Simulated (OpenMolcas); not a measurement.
# Ni²⁺: multiconfigurational calculation

- system: Ni²⁺, among 6 point charges of −0.65 e at 1.86 Å, trigonal antiprism (D3d), axial distortion 0.95, whose field is part of the energies.
- method: state-averaged CASSCF, active space 8 electrons in the shell 3d, basis ANO-RCC-VTZP, DKH2 scalar Hamiltonian, spin-orbit coupling by RASSI with atomic mean-field integrals (OpenMolcas)

Input:
```
&GATEWAY
Coord
1

Ni 0.0 0.0 0.0
Basis=ANO-RCC-VTZP
Group=XYZ
NoMove
AngMom=0.0 0.0 0.0
AMFI
XField
3 Angstrom 0
0.000000 1.465677 1.145160 -0.650000
1.269313 -0.732838 1.145160 -0.650000
1.269313 0.732838 -1.145160 -0.650000
&SEWARD
&RASSCF
FileOrb=start.orb
Symmetry=1
Spin=3
nActEl=8 0 0
Inactive=3 6
Ras2=5 0
CIRoot=10 10 1
SDav=10
CIMx=300
Iter=120 100
PrWF=0.3
OrbListing=Nothing
MaxOrb=0
>>> COPY $Project.JobIph JOB001
&RASSCF
FileOrb=start.orb
Symmetry=1
Spin=1
nActEl=8 0 0
Inactive=3 6
Ras2=5 0
CIRoot=15 15 1
SDav=15
CIMx=300
Iter=120 100
PrWF=0.3
OrbListing=Nothing
MaxOrb=0
>>> COPY $Project.JobIph JOB002
&RASSI
NrOfJobIphs=2 10 15
1 2 3 4 5 6 7 8 9 10
1 2 3 4 5 6 7 8 9 10 11 12 13 14 15
IphNames
JOB001
JOB002
EJob
SpinOrbit
DIPRint=1.0
SOCoupling=1000.0
Subsets=2
Property=9
'ANGMOM' 1 'ANGMOM' 2 'ANGMOM' 3 'MLTPL  1' 1 'MLTPL  1' 2 'MLTPL  1' 3
'AMFI' 1 'AMFI' 2 'AMFI' 3
SOProperty=3
'ANGMOM' 1 'ANGMOM' 2 'ANGMOM' 3
```

The file start.orb holds starting orbitals from an earlier step. A driver script formed the levels outside the program, from RASSI's spin-orbit matrix and the active-space energies, averaged over the components of each term or state.

Hardware: 1 thread of Arm Neoverse V1, 24 GiB of memory available, shared host.

Launched with:
```bash
OMP_NUM_THREADS=1 MOLCAS_MEM=1689 MOLCAS_PROJECT=a pymolcas a.inp > a.log  # once for each step of the input, in one work folder
```

Log (extracts):
```
--- SEWARD ---
Basis set label: NI.ANO-RCC...6S5P3D2F1G.

      Electronic valence basis set:
      ------------------
      Associated Effective Charge  28.000000 au
      Associated Actual Charge     28.000000 au
      Nuclear Model: Point charge

      Shell  nPrim  nBasis  Cartesian Spherical Contaminant
         s      21       6        X
         p      15       5        X
         d      10       3                 X
         f       6       2                 X
         g       4       1                 X
                  Relativistic Douglas-Kroll-Hess integrals:
                    - DKH order of Hamiltonian: 2
                    - DKH order of Properties : 0
                  Atomic mean-field integrals
--- RASSCF ---
Wave function specifications:
      -----------------------------

      Number of closed shell electrons          18
      Number of electrons in active shells       8
      Max number of holes in RAS1 space          0
      Max nr of electrons in RAS3 space          0
      Number of inactive orbitals                9
      Number of active orbitals                  5
      Number of secondary orbitals              45
      Spin quantum number                      1.0
      State symmetry                             1
Orbital specifications:
      -----------------------

      Symmetry species                           1   2
                                                ag  au
      Frozen orbitals                            0   0
      Inactive orbitals                          3   6
      Active orbitals                            5   0
      RAS1 orbitals                              0   0
      RAS2 orbitals                              5   0
      RAS3 orbitals                              0   0
      Secondary orbitals                        22  23
      Deleted orbitals                           0   0
      Number of basis functions                 30  29
      Number of CSFs                            10
      Number of root(s) required                10
      Iter CI   SX   CI       RASSCF       Energy    max ROT     max BLB   max BLB  Level Ln srch  Step   QN
          iter iter root      energy       change     param      element    value   shift minimum  type update
 Nr of preliminary CI iterations:   1
      Total energies have been shifted. Add                -1000.00 au
        1   1   10    0  -520.29961483    0.00E+00  -1.04E-01*   7  15 1  3.13E-01*  0.00   0.00    SX    NO
        2   1   11    0  -520.35589069   -5.63E-02* -6.20E-02    5  11 2  2.74E-01*  0.09   0.00    SX    NO
        3   1   11    0  -520.36853391   -1.26E-02*  5.73E-02    6  12 2 -2.19E-01*  0.00   0.00    SX    NO
        4   1   11    0  -520.37593474   -7.40E-03* -5.25E-02    5  11 2  1.99E-01*  0.06   0.00    SX    NO
        5   1   11    0  -520.38116720   -5.23E-03* -2.24E-02    6  12 2 -1.80E-01*  0.00   0.53    LS   YES
        6   1   10    0  -520.40668257   -2.55E-02* -3.26E-03    6  12 2 -1.74E-02*  0.00   1.11    QN   YES
        7   1    9    0  -520.40695890   -2.76E-04* -2.81E-04    6  14 1 -1.07E-03*  0.00   0.94    QN   YES
        8   1    7    0  -520.40696027   -1.37E-06* -1.01E-04    6   9 1  9.03E-05   0.00   1.03    QN   YES
        9   1    6    0  -520.40696030   -2.26E-08* -6.10E-05    6  11 1  3.50E-05   0.00   1.55    QN   YES
       10   1    4    0  -520.40696030   -3.74E-09  -1.09E-06    6  14 1  1.85E-06   0.00   1.01    QN   YES
      Convergence after 10 iterations
       11   1    4    0  -520.40696030   -1.34E-11  -1.09E-06    4  15 1  5.76E-07   0.00   1.01    QN   YES
      Natural orbitals and occupation numbers for root  1
      sym 1:   1.995624   1.004376   2.000000   1.004376   1.995624
      Natural orbitals and occupation numbers for root  2
      sym 1:   1.746172   1.746172   1.253828   1.253828   2.000000
      Natural orbitals and occupation numbers for root  3
      sym 1:   1.746170   1.253830   2.000000   1.746170   1.253830
::    RASSCF root number  1 Total energy:  -1520.44323146
::    RASSCF root number  2 Total energy:  -1520.43611013
::    RASSCF root number  3 Total energy:  -1520.43611013
::    RASSCF root number  4 Total energy:  -1520.43456630
::    RASSCF root number  5 Total energy:  -1520.42979003
::    RASSCF root number  6 Total energy:  -1520.42940629
::    RASSCF root number  7 Total energy:  -1520.42940629
::    RASSCF root number  8 Total energy:  -1520.34521131
::    RASSCF root number  9 Total energy:  -1520.34521130
::    RASSCF root number 10 Total energy:  -1520.34055974
--- RASSCF ---
Wave function specifications:
      -----------------------------

      Number of closed shell electrons          18
      Number of electrons in active shells       8
      Max number of holes in RAS1 space          0
      Max nr of electrons in RAS3 space          0
      Number of inactive orbitals                9
      Number of active orbitals                  5
      Number of secondary orbitals              45
      Spin quantum number                      0.0
      State symmetry                             1
Orbital specifications:
      -----------------------

      Symmetry species                           1   2
                                                ag  au
      Frozen orbitals                            0   0
      Inactive orbitals                          3   6
      Active orbitals                            5   0
      RAS1 orbitals                              0   0
      RAS2 orbitals                              5   0
      RAS3 orbitals                              0   0
      Secondary orbitals                        22  23
      Deleted orbitals                           0   0
      Number of basis functions                 30  29
      Number of CSFs                            15
      Number of root(s) required                15
      Iter CI   SX   CI       RASSCF       Energy    max ROT     max BLB   max BLB  Level Ln srch  Step   QN
          iter iter root      energy       change     param      element    value   shift minimum  type update
 Nr of preliminary CI iterations:   1
      Total energies have been shifted. Add                -1000.00 au
        1   1    9    0  -520.32003589    0.00E+00   4.35E-03    5  13 1 -1.09E-02*  0.00   0.00    SX    NO
        2   1   10    0  -520.32012712   -9.12E-05* -2.54E-03    4  11 2 -1.06E-02*  0.00   0.00    SX    NO
        3   1   10    0  -520.32013115   -4.03E-06* -2.62E-03    4  11 2  8.93E-03*  0.00   0.00    SX    NO
        4   1   10    0  -520.32013347   -2.31E-06* -2.55E-03    4  11 2 -9.03E-03*  0.00   0.00    SX    NO
        5   1   10    0  -520.32013601   -2.54E-06* -1.25E-03    4  11 2  8.82E-03*  0.00   0.50    LS   YES
        6   1    6    0  -520.32020000   -6.40E-05* -8.32E-06    6  14 1 -5.29E-05   0.00   1.01    QN   YES
        7   1    4    0  -520.32020000   -2.76E-09   2.94E-06    6  12 2 -4.28E-06   0.00   1.03    QN   YES
      Convergence after  7 iterations
        8   1    4    0  -520.32020000   -2.64E-11   2.94E-06    6  12 2 -1.14E-06   0.00   1.03    QN   YES
      Natural orbitals and occupation numbers for root  1
      sym 1:   1.950168   1.294571   1.297727   1.843234   1.614299
      Natural orbitals and occupation numbers for root  2
      sym 1:   2.000000   1.704103   1.704113   1.295892   1.295892
      Natural orbitals and occupation numbers for root  3
      sym 1:   1.529278   1.470639   1.529456   1.470627   2.000000
::    RASSCF root number  1 Total energy:  -1520.36301319
::    RASSCF root number  2 Total energy:  -1520.36301319
::    RASSCF root number  3 Total energy:  -1520.35874424
::    RASSCF root number  4 Total energy:  -1520.35874424
::    RASSCF root number  5 Total energy:  -1520.35705535
::    RASSCF root number  6 Total energy:  -1520.32103538
::    RASSCF root number  7 Total energy:  -1520.32022705
::    RASSCF root number  8 Total energy:  -1520.32022703
::    RASSCF root number  9 Total energy:  -1520.31811975
::    RASSCF root number 10 Total energy:  -1520.31811974
::    RASSCF root number 11 Total energy:  -1520.31800258
::    RASSCF root number 12 Total energy:  -1520.31632057
::    RASSCF root number 13 Total energy:  -1520.31179690
::    RASSCF root number 14 Total energy:  -1520.31179690
::    RASSCF root number 15 Total energy:  -1520.14678396
--- RASSI ---
SPIN-FREE ENERGIES:
  (Shifted by EMIN (a.u.) =      -1520.4432314598)

 SF State       Relative EMIN(au)   Rel lowest level(eV)    D:o, cm**(-1)      L_eff

     1             0.0000000000        0.0000000000              0.0000         3.0
     2             0.0071213277        0.1937811991           1562.9508         3.0
     3             0.0071213305        0.1937812747           1562.9514         3.0
     4             0.0086651564        0.2357909175           1901.7820         3.0
     5             0.0134414250        0.3657598064           2950.0518         3.0
     6             0.0138251666        0.3762019494           3034.2734         3.0
     7             0.0138251680        0.3762019876           3034.2737         3.0
    11             0.0802182660        2.1828502213          17605.8744         2.1
    12             0.0802182703        2.1828503359          17605.8753         2.1
    13             0.0844872205        2.2990143899          18542.8016         2.0
    14             0.0844872246        2.2990145017          18542.8025         2.0
    15             0.0861761134        2.3449715082          18913.4707         2.0
     8             0.0980201474        2.6672640900          21512.9357         1.0
     9             0.0980201588        2.6672644006          21512.9382         1.0
    10             0.1026717216        2.7938398722          22533.8382         1.0
    16             0.1221960784        3.3251246875          26818.9393         4.0
    17             0.1230044076        3.3471204460          26996.3470         4.0
    18             0.1230044268        3.3471209668          26996.3512         4.0
    19             0.1251117117        3.4044631107          27458.8468         4.0
    20             0.1251117191        3.4044633121          27458.8484         4.0
    21             0.1252288771        3.4076513439          27484.5616         4.0
    22             0.1269108884        3.4534212040          27853.7205         4.0
    23             0.1314345635        3.5765166728          28846.5524         4.0
    24             0.1314345642        3.5765166912          28846.5525         4.0
    25             0.2964474959        8.0667473121          65062.7049         0.0
     Dipole printing threshold changed to   1.00000000E+00
Eigenvalues of complex Hamiltonian:
   -----------------------------------
  (Shifted by EMIN (a.u.) =      -1520.4432314598)

 SO State       Relative EMIN(au)   Rel lowest level(eV)    D:o, cm**(-1)     J-value

     1            -0.0021394560        0.0000000000              0.0000         3.5
     2            -0.0018825900        0.0069896813             56.3756         3.0
     3            -0.0018825900        0.0069896795             56.3756         3.0
     4             0.0043772088        0.1773274824           1430.2426         3.3
     5             0.0043772128        0.1773275917           1430.2435         3.3
     6             0.0052396622        0.2007960358           1619.5292         2.9
     7             0.0052396650        0.2007961134           1619.5299         2.9
     8             0.0059313700        0.2196183637           1771.3416         2.8
     9             0.0089938893        0.3029537604           2443.4869         2.3
    10             0.0089938903        0.3029537868           2443.4871         2.3
    11             0.0090135413        0.3034885183           2447.8000         2.5
    12             0.0091174482        0.3063159698           2470.6049         2.8
    13             0.0091344214        0.3067778317           2474.3301         2.5
    14             0.0128656508        0.4083097577           3293.2403         2.6
    15             0.0128656526        0.4083098065           3293.2407         2.6
    16             0.0129618185        0.4109266128           3314.3467         2.1
    17             0.0164510460        0.5058733307           4080.1436         1.7
    18             0.0171271287        0.5242704793           4228.5266         2.0
    19             0.0171271325        0.5242705829           4228.5274         2.0
    20             0.0178937446        0.5451311585           4396.7793         1.6
    21             0.0178937490        0.5451312797           4396.7803         1.6
    22             0.0795908643        2.2239953144          17937.7319         1.5
    23             0.0795908687        2.2239954332          17937.7329         1.5
    24             0.0833955503        2.3275260941          18772.7640         1.5
    25             0.0833955542        2.3275261993          18772.7648         1.5
    26             0.0850597045        2.3728100381          19138.0036         2.0
    27             0.0977230979        2.7173985248          21917.2972         1.1
    28             0.0977230998        2.7173985789          21917.2976         1.1
    29             0.0985072808        2.7387372290          22089.4055         1.5
    30             0.0985072895        2.7387374654          22089.4074         1.5
    31             0.0994616705        2.7647074977          22298.8698         1.5
    32             0.0995269024        2.7664825473          22313.1865         1.0
    33             0.1033366982        2.8701523722          23149.3401         1.1
    34             0.1033366985        2.8701523793          23149.3401         1.1
    35             0.1038546569        2.8842467451          23263.0188         1.0
    36             0.1222763515        3.3855265920          27306.1135         3.6
    37             0.1230848124        3.4075259356          27483.5502         3.7
    38             0.1230848315        3.4075264557          27483.5543         3.7
    39             0.1252037649        3.4651855712          27948.6065         3.6
    40             0.1252037724        3.4651857731          27948.6081         3.6
    41             0.1253061708        3.4679721764          27971.0820         2.9
Weights of the five most important spin-orbit-free states for each spin-orbit state.

 SO State  Total energy (au)           Spin-free states, spin, and weights
 -------------------------------------------------------------------------------------------------------
    1        -0.002139       1 1.0  0.8218    2 1.0  0.0868    3 1.0  0.0868    5 1.0  0.0029    6 1.0  0.0006
    2        -0.001883       1 1.0  0.8362    3 1.0  0.1075    4 1.0  0.0507    6 1.0  0.0026    7 1.0  0.0020
    3        -0.001883       1 1.0  0.8362    2 1.0  0.1075    4 1.0  0.0507    7 1.0  0.0026    6 1.0  0.0020
    4         0.004377       2 1.0  0.4306    3 1.0  0.3220    7 1.0  0.1224    4 1.0  0.0933    6 1.0  0.0188
    5         0.004377       3 1.0  0.4306    2 1.0  0.3220    6 1.0  0.1224    4 1.0  0.0933    7 1.0  0.0188
    6         0.005240       3 1.0  0.4392    4 1.0  0.2604    5 1.0  0.1491    2 1.0  0.0992    6 1.0  0.0369
    7         0.005240       2 1.0  0.4392    4 1.0  0.2604    5 1.0  0.1491    3 1.0  0.0992    7 1.0  0.0369
    8         0.005931       4 1.0  0.4060    3 1.0  0.1884    2 1.0  0.1884    6 1.0  0.1084    7 1.0  0.1084
    9         0.008994       4 1.0  0.3878    3 1.0  0.3236    1 1.0  0.1464    5 1.0  0.0651    6 1.0  0.0436
   10         0.008994       4 1.0  0.3878    2 1.0  0.3236    1 1.0  0.1464    5 1.0  0.0651    7 1.0  0.0436
   11         0.009014       3 1.0  0.2878    2 1.0  0.2878    5 1.0  0.2487    1 1.0  0.1374    7 1.0  0.0184
   12         0.009117       6 1.0  0.3307    7 1.0  0.3307    5 1.0  0.1604    3 1.0  0.0721    2 1.0  0.0721
```

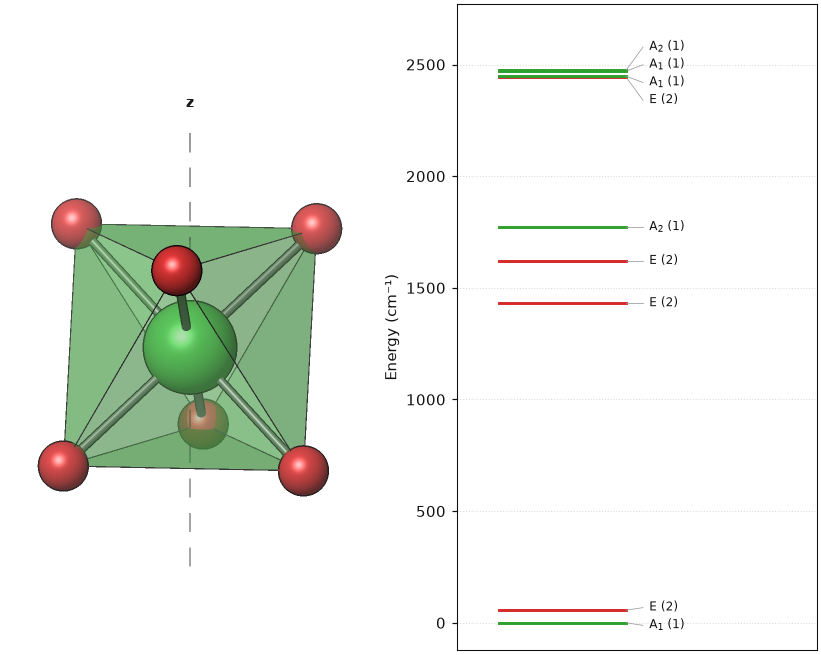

*Ni²⁺ (3d⁸) among 6 point charges of −0.65 e at 1.86 Å, arranged as: trigonal antiprism (D3d), axial distortion 0.95, with its levels. Labels give the representation in O, Td, D4 or D3 as the site allows (double group for half-integer spin) where it could be assigned and, in brackets, the degeneracy; spin-free states, where drawn, share the zero of the spin-orbit levels.*

The ground level is A₁, non-degenerate, 100 % from states of spin multiplicity 3. The next level lies at 56 cm⁻¹ (E).

Key numbers:

- outcome: converged
- energy of the lowest spin-free term: −1520.44323 hartree
- energy of the lowest spin-orbit level: −1520.44537 hartree
- largest spread among components of a term: 0.0 cm⁻¹
- wall time: 5.4 s

Remarks:

Without dynamic correlation the splittings between terms come out too large, often by 20 to 50 %. Caveats: point charges lack covalency, field too small at true ligand charges.
